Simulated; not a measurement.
# CH₄Al+ (singlet): correlated methods under varied settings

What do other methods and options give for CH₄Al+ (singlet) at this geometry, and how long do they take?

Computed with an electronic-structure code, Gaussian basis. Level: the settings change from run to run.

20 further runs of the same task are left out: 1 for a mislabelled method, 8 that didn't finish, 11 set aside as unsound or not needed.

## 1. The geometry

The geometry is a PBE0/def2-TZVP stationary point (not a proven minimum) of the parent state, kept for this charge and spin.

6 atoms, charge 1, spin multiplicity 1.

Atoms are counted from 1 here; the program's logs count them from 0.

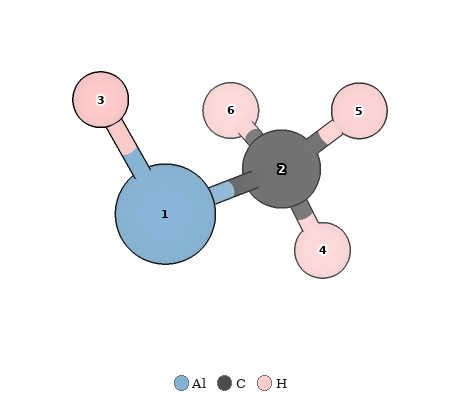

The geometry (aluminium light blue, carbon dark grey, hydrogen pink); atoms are numbered from 1 in the order of the file.

Coordinates:

```xyz
6
CH4Al
Al    0.00000   -0.10022    0.69054
C     0.00000    0.08259   -1.26630
H     0.00000    1.25080    1.56498
H     0.00000   -0.86522   -1.80622
H     0.88071    0.65660   -1.57720
H    -0.88071    0.65660   -1.57720
```

## 2. CCSD(T) on RHF/6-31G

File in.yaml:

```yaml
crystal:
  periodic: [false, false, false]
  atoms:
    - {symbol: Al, position_ang: [0.000000, -0.100225, 0.690538]}
    - {symbol: C, position_ang: [0.000000, 0.082589, -1.266301]}
    - {symbol: H, position_ang: [0.000000, 1.250798, 1.564976]}
    - {symbol: H, position_ang: [0.000000, -0.865219, -1.806220]}
    - {symbol: H, position_ang: [0.880712, 0.656598, -1.577205]}
    - {symbol: H, position_ang: [-0.880712, 0.656598, -1.577205]}
basis:
  gaussian: {orbitals: 6-31G}
total_charge: 1
magnetization: {spin_polarized: false}
correlation: {method: ccsd_t, electrons: all}
```

Command:

```sh
dft run in.yaml --threads 1 --pin off --events-out ev --progress --plain --max-ram 2393MiB
```

What it wrote:

```text
Functional definition: HF
  name "HF"
  cite "Fock, Z. Phys. 61, 126 (1930) doi:10.1007/BF01340294"
  parent pbe
  exchange = exact_x
  correlation = 0
393 factors; integrals over basis functions are off by at most 2.1e-4 eV
mean field evaluation 1: about -7662.5835 eV, gradient 4.0e1 eV
mean field evaluation 2: about -7662.5821 eV, gradient 4.0e1 eV
mean field evaluation 4: about -7667.1626 eV, gradient 1.9e0 eV
mean field evaluation 8: about -7667.1934 eV, gradient 4.4e-4 eV
mean field evaluation 16: about -7667.1956 eV, gradient 1.3e-1 eV
mean field -7667.19342068 eV, -281.7641611997 hartree, gradient 2.5e-6 eV, S^2 0.000000; 0 other end points of the search recorded, 0 dependent functions left out
reference -7667.19342068 eV, -281.7641611997 hartree; 11, 11 occupied and 19, 19 virtual orbitals, 393 factors
second order -3.51712189 eV of doubles, -0.00000000 eV of singles
cycle   1  -3.94943459 eV  change   -4.3e-1 eV  update   6.5e-2
cycle   2  -4.19615714 eV  change   -2.5e-1 eV  update   2.9e-2
cycle   3  -4.23209365 eV  change   -3.6e-2 eV  update   1.0e-2
cycle   4  -4.23026629 eV  change    1.8e-3 eV  update   3.7e-3
cycle   5  -4.23003908 eV  change    2.3e-4 eV  update   1.3e-3
cycle   6  -4.23007706 eV  change   -3.8e-5 eV  update   4.4e-4
cycle   7  -4.23008536 eV  change   -8.3e-6 eV  update   1.5e-4
cycle   8  -4.23014804 eV  change   -6.3e-5 eV  update   6.0e-5
cycle   9  -4.23015398 eV  change   -5.9e-6 eV  update   2.6e-5
perturbative correction -0.09656114 eV, -0.0035485566 hartree
Total energy: -7671.52013580 eV, -281.9231650475 hartree
```

Wall time 0.3 s (1 thread of Arm Neoverse V2, shared host).

From the report: correlation -4.3267 eV; T1 0.011; largest double amplitude 0.06.

## 3. CCSD(T)/STO-3G

Edit in.yaml of step 2 so:

```diff
@@ -10,5 +10,8 @@
 basis:
-  gaussian: {orbitals: 6-31G}
+  gaussian: {orbitals: STO-3G}
 total_charge: 1
 magnetization: {spin_polarized: false}
-correlation: {method: ccsd_t, electrons: all}
+hamiltonian: {xc: {name: PBE}}
+correlation: {method: ccsd_t, electrons: outside_noble_gas}
+scf: {omitted_lower_state_checks: [cluster_reference]}
+output: {forces: true}
```

The command is unchanged.

What it wrote:

```text
Functional definition: PBE
  name "PBE"
  cite "Perdew, Burke & Ernzerhof, Phys. Rev. Lett. 77, 3865 (1996) doi:10.1103/PhysRevLett.77.3865"
  parent pbe
  parameter kappa = 0.804
  parameter beta = 0.06672455060314922
  exchange = pbe_x(kappa = kappa, mu = beta*pi^2/3)
  correlation = pbe_c(beta = beta)
these checks for a lower state are left out or cut short: cluster_reference
211 factors; integrals over basis functions are off by at most 8.3e-5 eV
mean field evaluation 1: about -7588.1986 eV, gradient 4.0e1 eV
mean field evaluation 2: about -7588.1535 eV, gradient 4.0e1 eV
mean field evaluation 4: about -7593.9570 eV, gradient 8.2e0 eV
mean field evaluation 8: about -7594.4150 eV, gradient 1.1e-1 eV
mean field evaluation 16: about -7594.4150 eV, gradient 1.3e-6 eV
mean field -7594.41500642 eV, -279.0896038067 hartree, gradient 1.3e-6 eV, S^2 0.000000; 0 other end points of the search recorded, 0 dependent functions left out
6 core orbitals not correlated: weight in the atoms' cores, before any rotation towards them, 0.999 or more for the frozen orbitals, at most 0.000 for the correlated occupied ones
reference -7579.04611830 eV, -278.5248075856 hartree; 5, 5 occupied and 7, 7 virtual orbitals, 211 factors
second order -2.46444081 eV of doubles, -0.13921355 eV of singles
cycle   1  -3.10386842 eV  change   -5.0e-1 eV  update   6.4e-2
cycle   2  -3.38263207 eV  change   -2.8e-1 eV  update   2.7e-2
cycle   3  -3.42363429 eV  change   -4.1e-2 eV  update   8.4e-3
cycle   4  -3.42737559 eV  change   -3.7e-3 eV  update   3.5e-3
cycle   5  -3.42760332 eV  change   -2.3e-4 eV  update   9.1e-4
cycle   6  -3.42736972 eV  change    2.3e-4 eV  update   3.0e-4
cycle   7  -3.42729728 eV  change    7.2e-5 eV  update   1.0e-4
cycle   8  -3.42731007 eV  change   -1.3e-5 eV  update   2.2e-5
cycle   9  -3.42730290 eV  change    7.2e-6 eV  update   7.5e-6
perturbative correction -0.04268575 eV, -0.0015686722 hartree
the calculation of the forces begins
Total energy: -7582.51610695 eV, -278.6523273164 hartree
Atom 0 at     0.000000    -0.100225     0.690538 Å, force    -0.000000     3.266411    -0.985309 eV/Å
Atom 1 at     0.000000     0.082589    -1.266301 Å, force     0.000000    -1.269029     0.845039 eV/Å
Atom 2 at     0.000000     1.250798     1.564976 Å, force     0.000000    -1.922312     0.165702 eV/Å
Atom 3 at     0.000000    -0.865219    -1.806220 Å, force     0.000000    -0.648182    -0.500655 eV/Å
Atom 4 at     0.880712     0.656598    -1.577205 Å, force     0.726166     0.286556     0.237611 eV/Å
Atom 5 at    -0.880712     0.656598    -1.577205 Å, force    -0.726166     0.286556     0.237611 eV/Å
Dipole moment:     0.000000    -0.396512     0.718103 e Å
Checks for a lower state left out: cluster_reference
```

Wall time 0.9 s (1 thread of Arm Neoverse V2, shared host).

From the report: correlation -3.4700 eV; T1 0.016; largest double amplitude 0.10. The orbitals are Kohn-Sham ones, so correlation energy and T1 don't compare with those on Hartree-Fock orbitals.

## 4. CCSD(T) on RHF/6-31G*

Edit in.yaml of step 3 so:

```diff
@@ -10,8 +10,6 @@
 basis:
-  gaussian: {orbitals: STO-3G}
+  gaussian: {orbitals: "6-31G*"}
 total_charge: 1
 magnetization: {spin_polarized: false}
-hamiltonian: {xc: {name: PBE}}
 correlation: {method: ccsd_t, electrons: outside_noble_gas}
-scf: {omitted_lower_state_checks: [cluster_reference]}
 output: {forces: true}
```

Launched as before.

What it wrote:

```text
Functional definition: HF
  name "HF"
  cite "Fock, Z. Phys. 61, 126 (1930) doi:10.1007/BF01340294"
  parent pbe
  exchange = exact_x
  correlation = 0
435 factors; integrals over basis functions are off by at most 9.0e-4 eV
mean field evaluation 1: about -7663.2821 eV, gradient 4.2e1 eV
mean field evaluation 2: about -7663.2843 eV, gradient 4.2e1 eV
mean field evaluation 4: about -7667.9225 eV, gradient 2.1e0 eV
mean field evaluation 8: about -7667.9588 eV, gradient 4.9e-4 eV
mean field evaluation 16: about -7667.9572 eV, gradient 1.3e-1 eV
mean field -7667.95880446 eV, -281.7922885349 hartree, gradient 1.3e-6 eV, S^2 0.000000; 0 other end points of the search recorded, 0 dependent functions left out
6 core orbitals not correlated: weight in the atoms' cores, before any rotation towards them, 1.000 or more for the frozen orbitals, at most 0.000 for the correlated occupied ones
reference -7667.95880446 eV, -281.7922885349 hartree; 5, 5 occupied and 31, 31 virtual orbitals, 435 factors
second order -4.73556317 eV of doubles, -0.00000000 eV of singles
cycle   1  -5.21185293 eV  change   -4.8e-1 eV  update   6.6e-2
cycle   2  -5.44903685 eV  change   -2.4e-1 eV  update   2.6e-2
cycle   3  -5.48830828 eV  change   -3.9e-2 eV  update   1.1e-2
cycle   4  -5.48670131 eV  change    1.6e-3 eV  update   3.9e-3
cycle   5  -5.48582716 eV  change    8.7e-4 eV  update   1.5e-3
cycle   6  -5.48577658 eV  change    5.1e-5 eV  update   5.8e-4
cycle   7  -5.48581265 eV  change   -3.6e-5 eV  update   2.1e-4
cycle   8  -5.48589276 eV  change   -8.0e-5 eV  update   1.0e-4
cycle   9  -5.48589892 eV  change   -6.2e-6 eV  update   4.6e-5
cycle  10  -5.48589321 eV  change    5.7e-6 eV  update   1.7e-5
cycle  11  -5.48589525 eV  change   -2.0e-6 eV  update   5.6e-6
perturbative correction -0.14909936 eV, -0.0054793004 hartree
the calculation of the forces begins
Total energy: -7673.59379908 eV, -281.9993707674 hartree
Atom 0 at     0.000000    -0.100225     0.690538 Å, force    -0.000000     1.909201    -0.928463 eV/Å
Atom 1 at     0.000000     0.082589    -1.266301 Å, force    -0.000000    -1.130811    -0.243831 eV/Å
Atom 2 at     0.000000     1.250798     1.564976 Å, force    -0.000000    -0.737965     0.714596 eV/Å
Atom 3 at     0.000000    -0.865219    -1.806220 Å, force    -0.000000    -0.083301    -0.270075 eV/Å
Atom 4 at     0.880712     0.656598    -1.577205 Å, force     0.320783     0.021438     0.363887 eV/Å
Atom 5 at    -0.880712     0.656598    -1.577205 Å, force    -0.320783     0.021438     0.363887 eV/Å
Dipole moment:    -0.000000    -0.383735     0.552241 e Å
```

Run time: 0.69 s. Hardware: 1 thread of Arm Neoverse V2, shared host.

From the report: correlation -5.6350 eV; T1 0.017; largest double amplitude 0.06.

## 5. MP2 on RHF/cc-pVDZ

Edit in.yaml of step 4 so:

```diff
@@ -10,6 +10,5 @@
 basis:
-  gaussian: {orbitals: "6-31G*"}
+  gaussian: {orbitals: cc-pVDZ}
 total_charge: 1
 magnetization: {spin_polarized: false}
-correlation: {method: ccsd_t, electrons: outside_noble_gas}
-output: {forces: true}
+correlation: {method: mp2, electrons: all}
```

Same command.

What it wrote:

```text
Functional definition: HF
  name "HF"
  cite "Fock, Z. Phys. 61, 126 (1930) doi:10.1007/BF01340294"
  parent pbe
  exchange = exact_x
  correlation = 0
485 factors; integrals over basis functions are off by at most 1.0e-3 eV
mean field evaluation 1: about -7663.2676 eV, gradient 4.3e1 eV
mean field evaluation 2: about -7663.2684 eV, gradient 4.3e1 eV
mean field evaluation 4: about -7668.3836 eV, gradient 2.3e0 eV
mean field evaluation 8: about -7668.4241 eV, gradient 5.7e-4 eV
mean field -7668.42412225 eV, -281.8093886482 hartree, gradient 1.4e-6 eV, S^2 0.000000; 0 other end points of the search recorded, 0 dependent functions left out
reference -7668.42412225 eV, -281.8093886482 hartree; 11, 11 occupied and 41, 41 virtual orbitals, 485 factors
second order -5.59538316 eV of doubles, -0.00000000 eV of singles
Total energy: -7674.01950541 eV, -282.0150151867 hartree
```

Run time: 0.24 s. Hardware: 1 thread of Arm Neoverse V2, shared host.

## 6. BCCD(T) on UHF/6-31G*

Edit in.yaml of step 5 so:

```diff
@@ -10,5 +10,7 @@
 basis:
-  gaussian: {orbitals: cc-pVDZ}
+  gaussian: {orbitals: "6-31G*"}
 total_charge: 1
-magnetization: {spin_polarized: false}
-correlation: {method: mp2, electrons: all}
+magnetization: {spin_polarized: true, initial_magnetization: 0}
+correlation: {method: bccd_t, electrons: outside_noble_gas}
+scf: {lower_state_search: off}
+output: {forces: true}
```

The command is unchanged.

What it wrote:

```text
Functional definition: HF
  name "HF"
  cite "Fock, Z. Phys. 61, 126 (1930) doi:10.1007/BF01340294"
  parent pbe
  exchange = exact_x
  correlation = 0
these checks for a lower state are left out or cut short: starts, cluster_reference, orbital_swaps, neighbouring_geometries, increment
435 factors; integrals over basis functions are off by at most 9.0e-4 eV
mean field evaluation 1: about -7663.2689 eV, gradient 2.9e1 eV
mean field evaluation 2: about -7663.2906 eV, gradient 2.9e1 eV
mean field evaluation 4: about -7667.9179 eV, gradient 1.5e0 eV
mean field evaluation 8: about -7667.9585 eV, gradient 9.2e-2 eV
mean field -7667.95880446 eV, -281.7922885349 hartree, gradient 3.1e-6 eV, S^2 0.000000; 0 other end points of the search recorded, 0 dependent functions left out
6 core orbitals not correlated: weight in the atoms' cores, before any rotation towards them, 1.000 or more for the frozen orbitals, at most 0.000 for the correlated occupied ones
reference -7667.95880446 eV, -281.7922885349 hartree; 5, 5 occupied and 31, 31 virtual orbitals, 435 factors
second order -4.73556315 eV of doubles, -0.00000000 eV of singles
cycle   1  -5.22060772 eV  change   -4.9e-1 eV  update   6.6e-2
cycle   2  -5.43940412 eV  change   -2.2e-1 eV  update   2.6e-2
cycle   3  -5.47782731 eV  change   -3.8e-2 eV  update   1.1e-2
cycle   4  -5.47569606 eV  change    2.1e-3 eV  update   3.9e-3
cycle   5  -5.47444847 eV  change    1.2e-3 eV  update   1.4e-3
cycle   6  -5.47439715 eV  change    5.1e-5 eV  update   5.9e-4
cycle   7  -5.47453077 eV  change   -1.3e-4 eV  update   2.1e-4
cycle   8  -5.47454475 eV  change   -1.4e-5 eV  update   1.1e-4
cycle   9  -5.47458041 eV  change   -3.6e-5 eV  update   4.9e-5
cycle  10  -5.47457110 eV  change    9.3e-6 eV  update   2.0e-5
cycle  11  -5.47457245 eV  change   -1.4e-6 eV  update   5.4e-6
cycle  12  -5.47456993 eV  change    2.5e-6 eV  update   1.8e-6
cycle  13  -5.47457025 eV  change   -3.1e-7 eV  update   5.7e-7
cycle  14  -5.47457011 eV  change    1.4e-7 eV  update   1.9e-7
perturbative correction -0.16033276 eV, -0.0058921203 hartree
the calculation of the forces begins
Total energy: -7673.59370733 eV, -281.9993673958 hartree
Atom 0 at     0.000000    -0.100225     0.690538 Å, force     0.000000     1.910629    -0.930013 eV/Å
Atom 1 at     0.000000     0.082589    -1.266301 Å, force    -0.000000    -1.133403    -0.241948 eV/Å
Atom 2 at     0.000000     1.250798     1.564976 Å, force     0.000000    -0.738007     0.716218 eV/Å
Atom 3 at     0.000000    -0.865219    -1.806220 Å, force    -0.000000    -0.083667    -0.270947 eV/Å
Atom 4 at     0.880712     0.656598    -1.577205 Å, force     0.321468     0.022224     0.363345 eV/Å
Atom 5 at    -0.880712     0.656598    -1.577205 Å, force    -0.321468     0.022224     0.363345 eV/Å
Dipole moment:     0.000000    -0.384002     0.552803 e Å
Checks for a lower state left out: starts, cluster_reference, orbital_swaps, neighbouring_geometries, increment
```

Wall time 2.3 s (1 thread of Arm Neoverse V2, shared host).

From the report: ⟨S²⟩ of the determinant 0.000 (pure singlet: 0.00); correlation -5.6349 eV; largest double amplitude 0.06.

## 7. CISD/def2-SVP

Edit in.yaml of step 6 so:

```diff
@@ -10,7 +10,5 @@
 basis:
-  gaussian: {orbitals: "6-31G*"}
+  gaussian: {orbitals: def2-SVP}
 total_charge: 1
-magnetization: {spin_polarized: true, initial_magnetization: 0}
-correlation: {method: bccd_t, electrons: outside_noble_gas}
-scf: {lower_state_search: off}
+correlation: {active_space: {ras: {orbitals: [11, 0, 41], electrons: 22, max_holes: 2, max_particles: 2}, fixed_orbitals: true}}
 output: {forces: true}
```

Launched as before.

What it wrote:

```text
Functional definition: HF
  name "HF"
  cite "Fock, Z. Phys. 61, 126 (1930) doi:10.1007/BF01340294"
  parent pbe
  exchange = exact_x
  correlation = 0
515 factors; integrals over basis functions are off by at most 1.1e-3 eV
mean field evaluation 1: about -7660.3731 eV, gradient 4.3e1 eV
mean field evaluation 2: about -7660.3750 eV, gradient 4.3e1 eV
mean field evaluation 4: about -7665.4435 eV, gradient 2.2e0 eV
mean field evaluation 8: about -7665.4811 eV, gradient 5.7e-4 eV
mean field -7665.48110769 eV, -281.7012348580 hartree, gradient 1.9e-6 eV, S^2 0.000000; 0 other end points of the search recorded, 0 dependent functions left out
reference -7665.48110769 eV, -281.7012348580 hartree; 11, 11 occupied and 41, 41 virtual orbitals, 515 factors
state -7671.49206194 eV, -281.9221333522 hartree
the calculation of the forces begins
Total energy: -7671.49206194 eV, -281.9221333522 hartree
Atom 0 at     0.000000    -0.100225     0.690538 Å, force     0.000000     2.420660    -1.035214 eV/Å
Atom 1 at     0.000000     0.082589    -1.266301 Å, force     0.000000    -1.217296     0.051230 eV/Å
Atom 2 at     0.000000     1.250798     1.564976 Å, force    -0.000000    -1.158825     0.531178 eV/Å
Atom 3 at     0.000000    -0.865219    -1.806220 Å, force     0.000000    -0.066143    -0.272824 eV/Å
Atom 4 at     0.880712     0.656598    -1.577205 Å, force     0.280084     0.010802     0.362815 eV/Å
Atom 5 at    -0.880712     0.656598    -1.577205 Å, force    -0.280084     0.010802     0.362815 eV/Å
Dipole moment:    -0.000000    -0.461186     0.613708 e Å
```

Run time: 7 s. Hardware: 1 thread of Arm Neoverse V2, shared host; peak memory 0.32 GiB.

From the report: 152,700 determinants.

## 8. All runs side by side

```
                           level         correlated  functions  energy (eV)    time
            CCSD(T) on RHF/6-31G                all         30   -7671.5201   0.3 s
CCSD(T)/STO-3G (on PBE orbitals)  outside noble gas         18   -7582.5161   0.9 s
           CCSD(T) on RHF/6-31G*  outside noble gas         42   -7673.5938  0.69 s
              MP2 on RHF/cc-pVDZ                all         52   -7674.0195  0.24 s
           BCCD(T) on UHF/6-31G*  outside noble gas         42   -7673.5937   2.3 s
                   CISD/def2-SVP                all         52   -7671.4921     7 s
```

## 9. What came out

| quantity | value |
| --- | --- |
| runs | 6 |
| quickest | MP2 on RHF/cc-pVDZ, 0.24 s |
| slowest | CISD/def2-SVP, 7 s |

In words: Total energies in different bases, with other cores or another treatment of relativity can't be set against each other. CISD/def2-SVP took 29 times as long as MP2 on RHF/cc-pVDZ; the jobs differ in more than the method.
